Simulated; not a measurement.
# BiSbS: further runs on a relaxed guess

Aim: for this structure of BiSbS, compute bands, density of states and charges.

Program: an electronic-structure code. Level of theory: DFT PBE, scalar-relativistic, plane waves, PAW. These are calculated values, not measurements.

## (1) The system as given

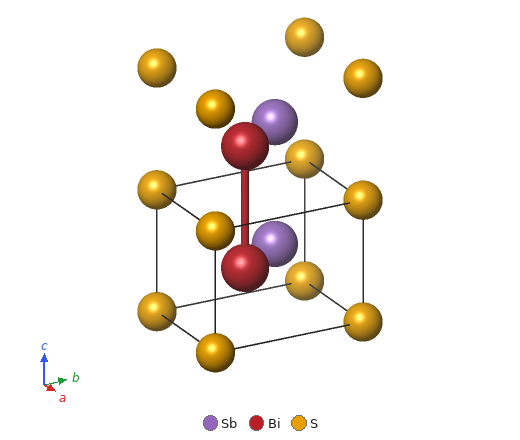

Start, viewed slightly off an axis; antimony purple, bismuth red, sulfur amber. 1×1×2 cells are drawn. Atoms on the faces are drawn again on the opposite ones.

Coordinates:

```cif
data_structure
_symmetry_space_group_name_H-M 'P 1'
_symmetry_Int_Tables_number 1
_cell_length_a 5.3323
_cell_length_b 5.3323
_cell_length_c 3.1217
_cell_angle_alpha 90.000
_cell_angle_beta 90.000
_cell_angle_gamma 120.000
_cell_volume 76.87
loop_
_atom_site_label
_atom_site_type_symbol
_atom_site_fract_x
_atom_site_fract_y
_atom_site_fract_z
_atom_site_occupancy
Sb1 Sb 0.33333 0.66667 0.50000 1
Bi1 Bi 0.66667 0.33333 0.50000 1
S1 S 0.00000 0.00000 0.00000 1
```

The cell was relaxed beforehand at this level, from a database cell with other species swapped in; it is a trial structure. At a tolerance of 0.05 Å it has space group P-6m2 (No. 187); it has 25.62 Å³/atom, an uncorrected energy of +0.33 eV/atom over the elements.

## (2) Electronic structure at the relaxed geometry

input.yaml

```yaml
crystal:
  lattice:
    - [5.3322707448, 0.0, 0.0]
    - [-2.6661353724, 4.6178819249, 0.0]
    - [0.0, 0.0, 3.1217498641]
  atoms:
    - { symbol: Sb, position: [0.3333333333, 0.6666666667, 0.5] }
    - { symbol: Bi, position: [0.6666666667, 0.3333333333, 0.5] }
    - { symbol: S, position: [0.0, 0.0, 0.0] }
basis:
  ecutwfc: 420
kpoints:
  mp_grid: { grid: [12, 12, 14] }
  band_path:
    path:
      - [[0.0, 0.0, 0.0], [0.5, 0.0, 0.0], [0.33333333, 0.33333333, 0.0], [0.0, 0.0, 0.0], [0.0, 0.0, 0.5], [0.5, 0.0, 0.5], [0.33333333, 0.33333333, 0.5], [0.0, 0.0, 0.5]]
      - [[0.5, 0.0, 0.5], [0.5, 0.0, 0.0]]
      - [[0.33333333, 0.33333333, 0.5], [0.33333333, 0.33333333, 0.0]]
    npoints: 14
hamiltonian:
  xc: pbe
scf:
  occupations: { method: gaussian, width: 0.1 }
  n_extra_bands: 7
output:
  forces: true
  stress: true
  eigenvalues: true
  populations: true
  dos: { projected: true, de: 0.02, nscf_kmesh: { grid: [15, 15, 17] } }
  bader: true
  write_density: true
  write_potential: true
  elf: true
  volumetric_format: npy
```

Command:

```
$ dft run input.yaml --threads 1 --pin off --max-ram 2048MiB --backend cpu --events-out ev --progress --plain --runs-dir out
```

Output, cut to the lines that bear on the results:

```text
Warning: RAYON_NUM_THREADS=1 ignored (pool sized by the plan → 1); use --threads N
scf.n_extra_bands = 7 over 18 filled bands (N_el = 36.0): the run solves 25 bands
[...]
Pseudopotentials: kind: paw
Pseudopotential: Sb, paw, valence charge 15, recommended cutoff 420 eV (normal), Sb.paw
Pseudopotential: Bi, paw, valence charge 15, recommended cutoff 420 eV (normal), Bi.paw
Pseudopotential: S, paw, valence charge 6, recommended cutoff 420 eV (normal), S.paw
Functional definition: PBE
[...]
Crystal: 3 atoms, lattice volume = 76.869 Å³
Basis set: ecut = 420 eV, 1517 PW (Γ), exchange–correlation on 72×72×48 points (8 copies of the dense FFT grid, shifted against one another)
Bands: 25, of which v1, the nominal top of the filled ones, is band 18 counted from 1 (17 counted from 0)
Symmetry: 12 space group operations
Space group: P-6m2 (ITA 187), of the structure as read, at distance tolerance 4.3e-5 Å
k-points: 152 of 2016 (time reversal used)
[...]
SCF iter   1: F=—  HF=-19782.113700 eV  |F-HF|=—  |Δ(HF+E_count)|=         —  Δρ=3.68e-3  dr2=2.36e-2  ethr=1.77e-3  ⟨swp⟩=7.5  Hψ=19898  notcnv=0  defer=31
[...]
SCF iter   6: F=-19782.107916 eV  HF=-19782.107916 eV  |F-HF|=5.39e-9  |Δ(HF+E_count)|=   4.64e-7  Δρ=7.54e-6  dr2=4.75e-8  ethr=2.78e-10  ⟨swp⟩=13.6  Hψ=32171  notcnv=0
[...]
NSCF: frozen V_eff on 129 k-points
NSCF: frozen V_eff on 243 k-points
SCF converged after 6 iterations
Free energy (F): -19782.107916 eV
[...]
E sigma→0 (E₀):  -19782.103692 eV
Entropy (-TS):   -0.008448 eV (-2.816 meV/atom)
Fermi energy:    10.070893 eV
[...]
--- Forces (eV/Å), atoms counted from 1 ---
  atom   1  Sb     0.00000000     0.00000000     0.00000000
  atom   2  Bi    -0.00000000    -0.00000000    -0.00000000
  atom   3  S      0.00000000     0.00000000    -0.00000000
[...]
--- Stress (GPa, compression-positive) ---
       -0.005210       0.000000      -0.000000
        0.000000      -0.005210      -0.000000
       -0.000000      -0.000000      -0.039707
  P = ⅓ Tr σ = -0.0167 GPa (-0.167 kbar)
--- Band table (eV; the first three rows and the last of 152) ---
  k-point 0: bands = ["-19.0901", "-19.0288", "-19.0288", "-18.9860", "-18.9860", "-13.0605", "-12.8365", "-12.8365", "-12.7467", "-12.7467", "-3.5591", "-0.7897", "1.6419", "6.5708", "6.5708", "6.6783", "6.6783", "10.6632", "14.0493", "14.0493", "14.5342", "16.9616", "17.5468", [...]
--- Löwdin populations: 3 sites ---
  site symbol       q [e]
     0     Sb     14.7338
     1     Bi     14.6555
     2      S      6.4640
  spilling = 0.004074 (of n_electrons = 36.000000)
--- Bader charges: 3 sites ---
  site symbol  charge [e]  shift [e]
     0     Sb      0.2214     0.0000
     1     Bi      0.4381     0.0000
     2      S     -0.6595     0.0000
  estimated error of the sums over rays = 8.1e-4 e
```

It took 1.7 min on 1 thread of Arm Neoverse V1, shared host; peak memory 0.58 GiB.

Per atom:

```
atom  Löwdin electrons  Bader charge (e)  Bader volume (Å³)
 Sb1             14.73             +0.22               26.2
 Bi2             14.66             +0.44               26.0
  S3              6.46             -0.66               24.6
```

From bands.tsv, the levels nearest the Fermi level at the path's corners, in eV from the Fermi level:

```
point  band 15  band 16  band 17  band 18  band 19  band 20  band 21  band 22
    Γ    -3.50    -3.39    -3.39     0.59     3.98     3.98     4.46     6.89
    M    -1.61    -1.33    -0.01     0.82     2.19     2.29     4.59     6.04
    K    -2.80    -2.58     0.84     1.34     1.66     4.14     4.89     5.51
    Γ    -3.50    -3.39    -3.39     0.59     3.98     3.98     4.46     6.89
    A    -2.95    -1.78    -1.52    -1.52    -1.36    -1.36     1.84     1.84
    L    -3.87    -3.13    -2.19    -1.69     0.19     1.40     3.82     4.88
    H    -4.35    -4.26    -0.50    -0.38    -0.34     1.22     1.87     4.53
    A    -2.95    -1.78    -1.52    -1.52    -1.36    -1.36     1.84     1.84
    L    -3.87    -3.13    -2.19    -1.69     0.19     1.40     3.82     4.88
    M    -1.61    -1.33    -0.01     0.82     2.19     2.29     4.59     6.04
    H    -4.35    -4.26    -0.50    -0.38    -0.34     1.22     1.87     4.53
    K    -2.80    -2.58     0.84     1.34     1.66     4.14     4.89     5.51
```

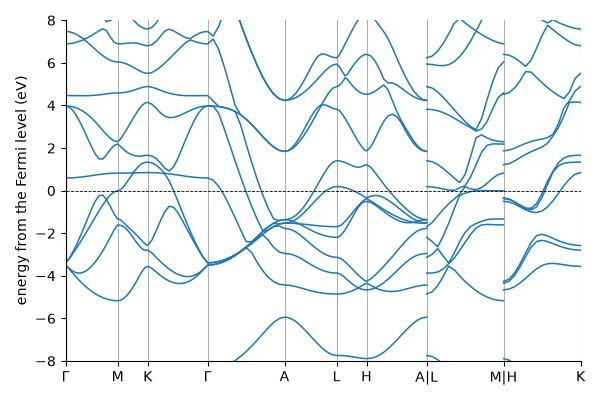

Bands along the path. Deeper bands lie below the window drawn.

Counts of states by energy window (eV from the Fermi level), total and by projection:

```csv
from,to,total,Sb 5p,Bi 6p,S 3p
-8,-7,0.45,0.03,0.05,0.01
-7,-6,0.11,0.01,0.01,0.00
-6,-5,0.03,0.01,0.01,0.01
-5,-4,1.41,0.46,0.48,0.42
-4,-3,1.91,0.52,0.51,0.75
-3,-2,1.87,0.47,0.41,0.82
-2,-1,2.37,0.56,0.51,1.15
-1,0,2.42,0.56,0.47,1.26
0,1,1.79,0.49,0.35,0.84
1,2,1.25,0.46,0.43,0.21
2,3,1.57,0.55,0.68,0.15
3,4,2.02,0.80,0.85,0.18
4,5,0.99,0.38,0.36,0.02
5,6,0.96,0.14,0.23,0.01
```

Below -8 eV lie 25 or so more states.

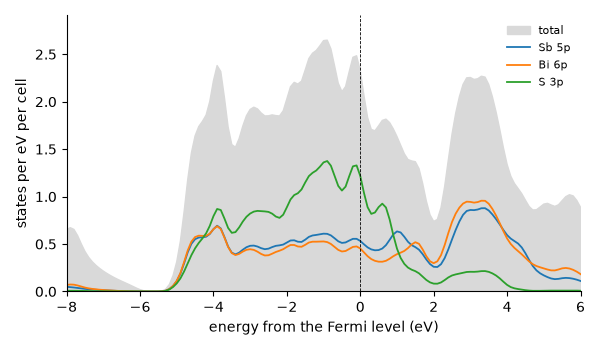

Total and projected density of states, smoothed over about 0.40 eV.

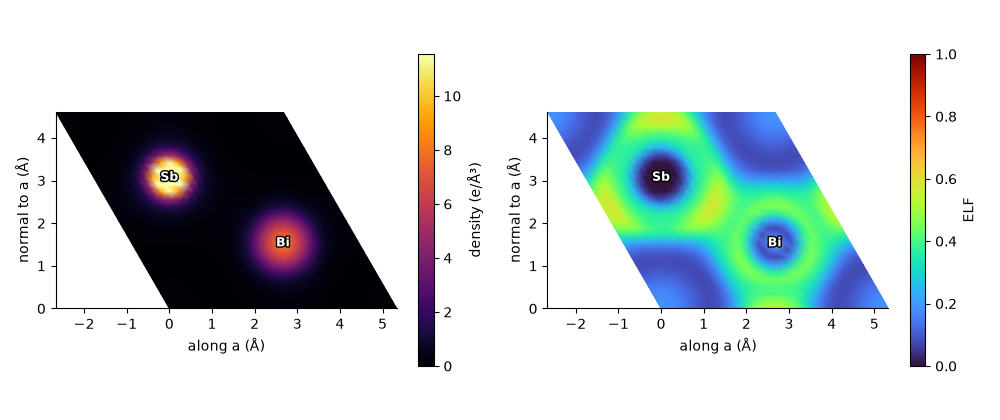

Density (left) and ELF (right) in a lattice plane of the grid's cell (edges 5.33 and 5.33 Å, at 0.500 of the third edge), which holds Sb and Bi. Only atoms in the plane are labelled; the density scale stops at 11.55 e/Å³. Both are smooth fields of the valence electrons: close to the nuclei they are not physical.

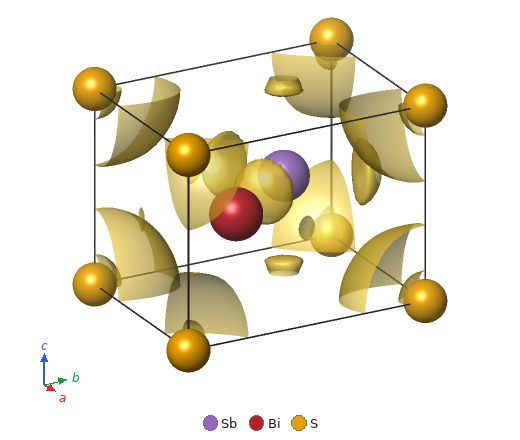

Surface of ELF = 0.53, drawn in one cell.

Maxima of ELF outside the ion cores: 0.88 beside S, off the lines to its neighbours, 0.9 Å from S; 0.59 on the Sb–Bi line, 1.4 Å from Sb; 0.56 on the Sb–Sb line, 1.4 Å from Sb.

## (3) Changed: dispersion d3bj, n_extra_bands 8

input.yaml

```yaml
crystal:
  lattice:
    - [5.3322707448, 0.0, 0.0]
    - [-2.6661353724, 4.6178819249, 0.0]
    - [0.0, 0.0, 3.1217498641]
  atoms:
    - { symbol: Sb, position: [0.3333333333, 0.6666666667, 0.5] }
    - { symbol: Bi, position: [0.6666666667, 0.3333333333, 0.5] }
    - { symbol: S, position: [0.0, 0.0, 0.0] }
basis:
  ecutwfc: 420
kpoints:
  mp_grid: { grid: [12, 12, 14] }
hamiltonian:
  xc: pbe
  dispersion: d3bj
scf:
  occupations: { method: gaussian, width: 0.1 }
  n_extra_bands: 8
output:
  forces: true
  eigenvalues: true
  stress: true
```

Command:

```
$ dft run input.yaml --threads 1 --pin off --max-ram 2048MiB --backend cpu --events-out ev --progress --plain --runs-dir out
```

Output, cut to the lines that bear on the results:

```text
Warning: RAYON_NUM_THREADS=1 ignored (pool sized by the plan → 1); use --threads N
scf.n_extra_bands = 8 over 18 filled bands (N_el = 36.0): the run solves 26 bands
[...]
[... 5 set-up lines as earlier in the session ...]
[...]
Crystal: 3 atoms, lattice volume = 76.869 Å³
Basis set: ecut = 420 eV, 1517 PW (Γ), exchange–correlation on 72×72×48 points (8 copies of the dense FFT grid, shifted against one another)
Bands: 26, of which v1, the nominal top of the filled ones, is band 18 counted from 1 (17 counted from 0)
[... 2 set-up lines as earlier in the session ...]
k-points: 152 of 2016 (time reversal used)
[...]
SCF iter   1: F=—  HF=-19783.491626 eV  |F-HF|=—  |Δ(HF+E_count)|=         —  Δρ=3.69e-3  dr2=2.37e-2  ethr=1.77e-3  ⟨swp⟩=7.8  Hψ=20962  notcnv=0  defer=103
[...]
SCF iter   6: F=-19783.485818 eV  HF=-19783.485818 eV  |F-HF|=4.86e-9  |Δ(HF+E_count)|=   4.59e-7  Δρ=7.56e-6  dr2=4.79e-8  ethr=2.78e-10  ⟨swp⟩=10.0  Hψ=23669  notcnv=0
[...]
SCF converged after 6 iterations
Free energy (F): -19783.485818 eV
[...]
E sigma→0 (E₀):  -19783.481594 eV
Entropy (-TS):   -0.008448 eV (-2.816 meV/atom)
Fermi energy:    10.070896 eV
[...]
--- Forces (eV/Å), atoms counted from 1 ---
  atom   1  Sb     0.00000000     0.00000000     0.00000000
  atom   2  Bi    -0.00000000    -0.00000000    -0.00000000
  atom   3  S      0.00000000     0.00000000    -0.00000000
[...]
--- Stress (GPa, compression-positive) ---
       -2.850159       0.000000      -0.000000
        0.000000      -2.850159      -0.000000
       -0.000000      -0.000000      -2.832859
  P = ⅓ Tr σ = -2.8444 GPa (-28.444 kbar)
--- Band table (eV; the first three rows and the last of 152) ---
[... band rows left out ...]
[...]
```

It took 28 s on 1 thread of Arm Neoverse V1, shared host; peak memory 0.56 GiB.

```
    run     ending                                     energy change  pressure (GPa)  gap (eV)  force (eV/Å)  cycles     time
 step 2  converged                                                 0             0.0      0.00          0.00       6  1.7 min
variant  converged  -459.3 meV/atom (offset of the dispersion model)            -2.8      0.00          0.00       6     28 s
```

Changing the dispersion term and band count moves the energy by -459.3 meV/atom, and the pressure goes from 0.0 to -2.8 GPa. The dispersion term adds attraction between atoms and pulls the pressure down.

## (4) Summary of results

| quantity | value |
| --- | --- |
| gap | none (metal) |
| states at the Fermi level | 2.44 per eV per cell |
| Bader charges | Sb +0.22, Bi +0.44, S -0.66 e |

In words: It comes out metallic. Of the projected weight within 0.25 eV of the Fermi level, the largest part is S 3p (54 %) and Sb 5p (24 %). Charge transfer between the atoms is moderate (Bader charges up to 0.7 e). Spin-orbit coupling is left out, which matters for the bands of Bi, Sb.
